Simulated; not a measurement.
**Single-point calculation, with input and output: MoS2 (part 1 of 2)**

System: MoS2 (R-3m, 3 atoms in the cell).
Method: DFT PBEsol+U, scalar-relativistic, plane waves, PAW, Ueff = 6 eV on Mo atom 1 d, spin-polarised.

The structure derives from an entry of the Crystallography Open Database. It belongs to a series of runs on one base structure; here: from atoms, default search. Figures and captions count atoms from 1; the log counts them from 0 in places.

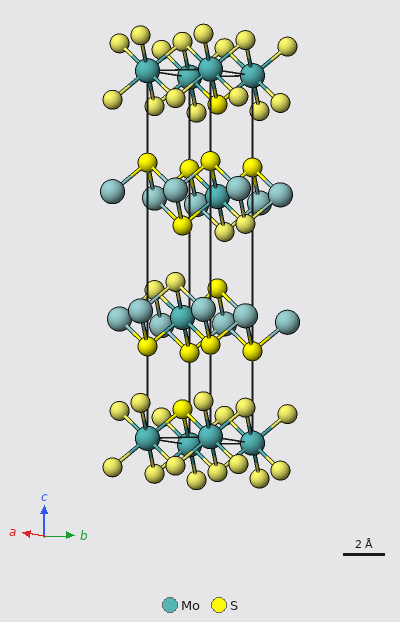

*The structure as given in the input (ball-and-stick view of the cell 3 times as large as that of the calculation, set on its symmetry axes, seen at an oblique angle; neighbours outside the cell are drawn fainter). An atom can appear more than once, as a periodic image.*

Near neighbours in the periodic cell (some may lie outside the picture): Mo has 6 S at 2.39 Å; S has 3 Mo at 2.39 Å.

Input file:
```yaml
crystal:
  lattice:
    - [1.58550029, 0.91538902, 6.11499825]
    - [-1.58550029, 0.91538902, 6.11499825]
    - [0.0, -1.83077804, 6.11499825]
  atoms:
    - { symbol: Mo, position: [0.0, 0.0, 0.0], spin: 2.0 }
    - { symbol: S, position: [0.75, 0.75, 0.75] }
    - { symbol: S, position: [0.25, 0.25, 0.25] }
basis:
  ecutwfc: 420
  ecutrho_ratio: 4
kpoints:
  mp_grid: { grid: [7, 7, 7] }
hamiltonian:
  xc: pbesol
  hubbard: { sites: [{ site: 0, l: d, u_eff: 6.0 }] }
scf:
  occupations: { method: gaussian, width: 0.05 }
output:
  forces: true
  stress: true
  eigenvalues: true
  populations: true
  hubbard: { sites: [{ site: 0, l: d }] }
  write_density: true
  write_potential: true
  elf: true
  volumetric_format: npy
magnetization:
  spin_polarized: true
```

Command:
```bash
dft run input.yaml --threads 2 --pin off --max-ram 3072MiB --backend cpu --events-out ev --progress --plain --runs-dir out
```

Log:
```
basis.fft_grid_basis auto: the FFT boxes are laid along the combinations [[1, -1, 0], [0, 1, 0], [0, -1, 1]] of the cell's own vectors, 3.171, 6.383 and 3.171 Å long. The dense box has 24×45×24 points. Along the cell's own vectors, as sized, it would have 45×45×45, 3.52 times as many. Of the 12 symmetry operations that the crystal satisfies within crystal.symmetry.tolerance (time reversal apart; of a slab, those that keep its plane) the dense box along the cell's own vectors carries 12, and the one as laid loses 8 of those. basis.fft_grid_basis: typed keeps the cell's own vectors: state it where this run's energies or levels are differenced outside the engine with another run's, or held beside a run that keeps those vectors. Those combinations have planes normal to reciprocal vector 3, as the cell's own vectors have. Each planar average written beside output.write_density, output.write_potential has a row for each plane of the box: 24. The volumetric files lie along those combinations, not along the cell's own vectors: a cube or XSF file states them, and fields.json those of NumPy files.
Mo: projections on atomic orbitals take those of the free atom [Ar 3d10] 4s2 4p6 4d5 5s1, of charge +0.00 (hamiltonian.pseudopotentials.projection_atoms); the dataset's partial waves leave at most 6.0e-6 of an orbital's norm unspanned inside its sphere
S: projections on atomic orbitals take those of the free atom [Ne] 3s2 3p4, of charge +0.00 (hamiltonian.pseudopotentials.projection_atoms); the dataset's partial waves leave at most 1.6e-7 of an orbital's norm unspanned inside its sphere
Engine: dft, aarch64-unknown-linux-gnu
Pseudopotentials: kind: paw
Pseudopotential: Mo, paw, valence charge 14, recommended cutoff 420 eV (normal), Mo.paw
Pseudopotential: S, paw, valence charge 6, recommended cutoff 420 eV (normal), S.paw
Functional definition: PBEsol
  exchange = pbesol_x
  correlation = pbesol_c
Crystal: 3 atoms, lattice volume = 53.250 Å³
Basis set: ecut = 420 eV, 1023 PW (Γ), FFT grids on a1−a2, a2, −a2+a3, exchange–correlation on 48×90×48 points (8 copies of the dense FFT grid, shifted against one another)
Bands: 18, of which v1, the nominal top of the filled ones, is band 13 counted from 1 (12 counted from 0)
Symmetry: 12 space group operations
Space group: R-3m (ITA 166), of the structure as read, at distance tolerance 3.8e-5 Å
Magnetic group: BNS 166.97 (UNI 1327), of the structure as read, at distance tolerance 3.8e-5 Å
k-points: 44 of 343
Non-local potential: Mo, projectors of the file, l = 0: 3, l = 1: 2, l = 2: 2, l = 3: 1
Non-local potential: S, projectors of the file, l = 0: 2, l = 1: 2, l = 2: 2
PAW form: soft (Blöchl's): semilocal exchange-correlation on the pseudo side does not see the compensation charge
PAW frozen core: Mo, regenerated for the run's functional, and the local potential with it (the file was generated under x = pbe(κ = 0.804, μ = 0.2195149727645171), c = pbe(β = 0.06672455060314922))
PAW frozen core: S, regenerated for the run's functional, and the local potential with it (the file was generated under x = pbe(κ = 0.804, μ = 0.2195149727645171), c = pbe(β = 0.06672455060314922))
PAW one-centre angular grid: Mo, 590 points (default); XC on 64 Gauss nodes
PAW one-centre angular grid: S, 110 points (default); XC on 64 Gauss nodes
Initial density: superposition of atomic densities (chi_scale 0.1, normalization cell)
Starting moments: Σ|m| = 2 μB on 1 of 3 sites
Initial wavefunctions: pseudopotential atomic-orbital guess
Functional: x = pbesol(κ = 0.804, μ = 0.12345679012345678), c = pbesol(β = 0.046)
SCF iter   1: F=—  HF=-6662.986444 eV  |F-HF|=—  |Δ(HF+E_count)|=         —  Δρ=6.34e-2 (↑6.34e-2 ↓3.97e-2)  dr2=6.35e0  dr2_m=4.60e-1  M=1.600 μB ∫|m|=1.835 μB  β_m=0.30  ethr=3.10e-3  ⟨swp⟩=6.0  Hψ=8802  notcnv=0
preconditioner: auto → none  [insulator: Δε(μ)=0.087 eV  Ē_g=9.918 eV  σ=0.050 eV  W_gap=0.62  n_scr=16 (ndim 8)  ℏωp=21.6 eV  f_vac=0.002  D(μ)=0.65/eV (n_scr^D=2)  ε∞_Penn≈5.7]
SCF iter   2: F=—  HF=-6662.351772 eV  |F-HF|=—  |Δ(HF+E_count)|=   6.35e-1  Δρ=3.15e-2 (↑2.62e-2 ↓3.15e-2)  dr2=4.01e0  dr2_m=1.44e-1  M=1.647 μB ∫|m|=2.183 μB  β_m=1.00  ethr=3.10e-3  ⟨swp⟩=3.2  Hψ=4153  notcnv=0  defer=59
preconditioner: auto → Kerker (q_TF=auto, 2.421 Å⁻¹)  [metal: Δε(μ)=0.015 eV  Ē_g=9.163 eV  σ=0.050 eV  W_gap=0.17  n_scr=16 (ndim 8)  ℏωp=21.6 eV  f_vac=0.004  D(μ)=2.69/eV (n_scr^D=28)]
spin=Collinear: Kerker preconditioning applied to the charge; magnetization (m = ρ↑ − ρ↓) channel mixes plain (no charge-response kernel on spin).
SCF iter   3: F=—  HF=-6662.154121 eV  |F-HF|=—  |Δ(HF+E_count)|=   1.98e-1  Δρ=1.41e-2 (↑1.41e-2 ↓1.31e-2)  dr2=6.53e-1  dr2_m=6.89e-3  M=1.669 μB ∫|m|=2.287 μB  β_m=1.00  ethr=3.10e-3  ⟨swp⟩=3.1  Hψ=3092  notcnv=0  defer=73
SCF iter   4: F=—  HF=-6662.059773 eV  |F-HF|=—  |Δ(HF+E_count)|=   9.43e-2  Δρ=4.97e-3 (↑4.97e-3 ↓4.94e-3)  dr2=2.94e-2  dr2_m=4.49e-3  M=1.750 μB ∫|m|=2.417 μB  β_m=1.00  ethr=2.51e-3  ⟨swp⟩=2.5  Hψ=2826  notcnv=0  defer=67
SCF iter   5: F=—  HF=-6662.115932 eV  |F-HF|=—  |Δ(HF+E_count)|=   5.62e-2  Δρ=3.29e-3 (↑3.29e-3 ↓2.72e-3)  dr2=1.98e-2  dr2_m=1.88e-3  M=1.824 μB ∫|m|=2.493 μB  β_m=1.00  ethr=1.13e-4  ⟨swp⟩=2.4  Hψ=2620  notcnv=0  defer=60
SCF iter   6: F=—  HF=-6662.159287 eV  |F-HF|=—  |Δ(HF+E_count)|=   4.34e-2  Δρ=2.25e-3 (↑1.56e-3 ↓2.25e-3)  dr2=5.70e-3  dr2_m=8.12e-4  M=1.878 μB ∫|m|=2.546 μB  β_m=1.00  ethr=7.60e-5  ⟨swp⟩=2.5  Hψ=2842  notcnv=0  defer=61
SCF iter   7: F=—  HF=-6662.192183 eV  |F-HF|=—  |Δ(HF+E_count)|=   3.29e-2  Δρ=1.35e-3 (↑1.29e-3 ↓1.35e-3)  dr2=1.00e-3  dr2_m=5.57e-4  M=1.920 μB ∫|m|=2.582 μB  β_m=0.30  ethr=2.19e-5  ⟨swp⟩=2.5  Hψ=2694  notcnv=0  defer=59
Mixer restart at iter 7: flushing history
spin-set hold released at iteration 7 (site moments contracting): the magnetisation degrees of freedom join the quasi-Newton model from the next iteration; the mixer history was flushed
SCF iter   8: F=—  HF=-6662.215214 eV  |F-HF|=—  |Δ(HF+E_count)|=   2.30e-2  Δρ=1.61e-3 (↑1.46e-3 ↓1.61e-3)  dr2=1.47e-3  dr2_m=8.81e-4  M=1.947 μB ∫|m|=2.600 μB  β_m=0.51  ethr=3.85e-6  ⟨swp⟩=2.3  Hψ=2090  notcnv=0  defer=52
SCF iter   9: F=—  HF=-6662.263367 eV  |F-HF|=—  |Δ(HF+E_count)|=   4.82e-2  Δρ=2.26e-3 (↑2.26e-3 ↓1.41e-3)  dr2=1.37e-3  dr2_m=1.41e-3  M=2.060 μB ∫|m|=2.679 μB  β_m=0.82  ethr=3.85e-6  ⟨swp⟩=2.6  Hψ=3107  notcnv=0  defer=51
SCF iter  10: F=—  HF=-6662.270369 eV  |F-HF|=—  |Δ(HF+E_count)|=   7.00e-3  Δρ=1.48e-3 (↑1.48e-3 ↓3.98e-4)  dr2=8.90e-4  dr2_m=3.14e-4  M=2.079 μB ∫|m|=2.721 μB  β_m=0.91  ethr=3.85e-6  ⟨swp⟩=2.0  Hψ=3181  notcnv=0  defer=51
SCF iter  11: F=—  HF=-6662.272072 eV  |F-HF|=—  |Δ(HF+E_count)|=   1.70e-3  Δρ=1.08e-3 (↑1.08e-3 ↓3.79e-4)  dr2=3.29e-4  dr2_m=2.23e-4  M=2.079 μB ∫|m|=2.739 μB  β_m=0.96  ethr=3.42e-6  ⟨swp⟩=2.1  Hψ=2310  notcnv=0  defer=51
SCF iter  12: F=—  HF=-6662.273555 eV  |F-HF|=—  |Δ(HF+E_count)|=   1.48e-3  Δρ=1.93e-4 (↑1.81e-4 ↓1.93e-4)  dr2=5.24e-5  dr2_m=6.17e-6  M=2.082 μB ∫|m|=2.781 μB  β_m=0.98  ethr=1.27e-6  ⟨swp⟩=2.2  Hψ=2835  notcnv=0  defer=52
SCF iter  13: F=—  HF=-6662.273586 eV  |F-HF|=—  |Δ(HF+E_count)|=   3.14e-5  Δρ=6.80e-5 (↑6.80e-5 ↓5.64e-5)  dr2=4.93e-7  dr2_m=1.74e-6  M=2.082 μB ∫|m|=2.780 μB  β_m=0.99  ethr=2.01e-7  ⟨swp⟩=2.1  Hψ=2651  notcnv=0  defer=52
SCF iter  14: F=—  HF=-6662.273592 eV  |F-HF|=—  |Δ(HF+E_count)|=   5.54e-6  Δρ=2.60e-5 (↑2.60e-5 ↓2.23e-5)  dr2=4.60e-8  dr2_m=2.71e-7  M=2.081 μB ∫|m|=2.782 μB  β_m=0.99  ethr=3.85e-10  ⟨swp⟩=10.3  Hψ=12300  notcnv=0
iter 15 did not close the SCF: its close was put off for a magnetic moment that had not settled (scf_convergence_deferred on its scf_iter line)
SCF iter  15: F=-6662.273593 eV  HF=-6662.273593 eV  |F-HF|=2.02e-8  |Δ(HF+E_count)|=   9.49e-7  Δρ=5.69e-6 (↑2.13e-6 ↓5.69e-6)  dr2=3.81e-8  dr2_m=5.87e-9  M=2.082 μB ∫|m|=2.784 μB  β_m=1.00  ethr=1.77e-10  ⟨swp⟩=9.8  Hψ=10879  notcnv=0
SCF iter  16: F=-6662.273593 eV  HF=-6662.273593 eV  |F-HF|=1.63e-9  |Δ(HF+E_count)|=   1.25e-8  Δρ=2.12e-6 (↑2.12e-6 ↓8.13e-7)  dr2=2.20e-9  dr2_m=7.57e-10  M=2.082 μB ∫|m|=2.784 μB  ethr=1.47e-10  ⟨swp⟩=6.0  Hψ=9005  notcnv=0
SCF 1 converged in 16 iterations: F = -6662.273593 eV  dr2 = 2.20e-9
  greatest PAW one-centre occupation: 0.999 electrons in one spin orbital (limit 2), on the Mo atom at site 0 (counted from 0), in its partial waves of l = 0
Symmetry: 4 space group operations
k-points: 100 of 343
Initial density: read from a saved state, or passed on in memory by an earlier SCF of this step, an earlier step, the calling program or the single point that the run made first
Starting moments: Σ|m| = 2 μB on 1 of 3 sites; this step starts from the density that it was given
Initial wavefunctions: those read from a saved state, or passed on in memory by an earlier step or the calling program
iter 1 solved again at ethr=8.44e-12 eV; its pass at ethr=3.85e-6 eV (dr2=2.20e-9 eV) is discarded
```

Time and hardware: the run behind this (3 atoms in its input) took 66 s on 2 threads of Arm Neoverse N1, with a peak memory of 0.73 GiB. The host was shared, and the program was a development build.
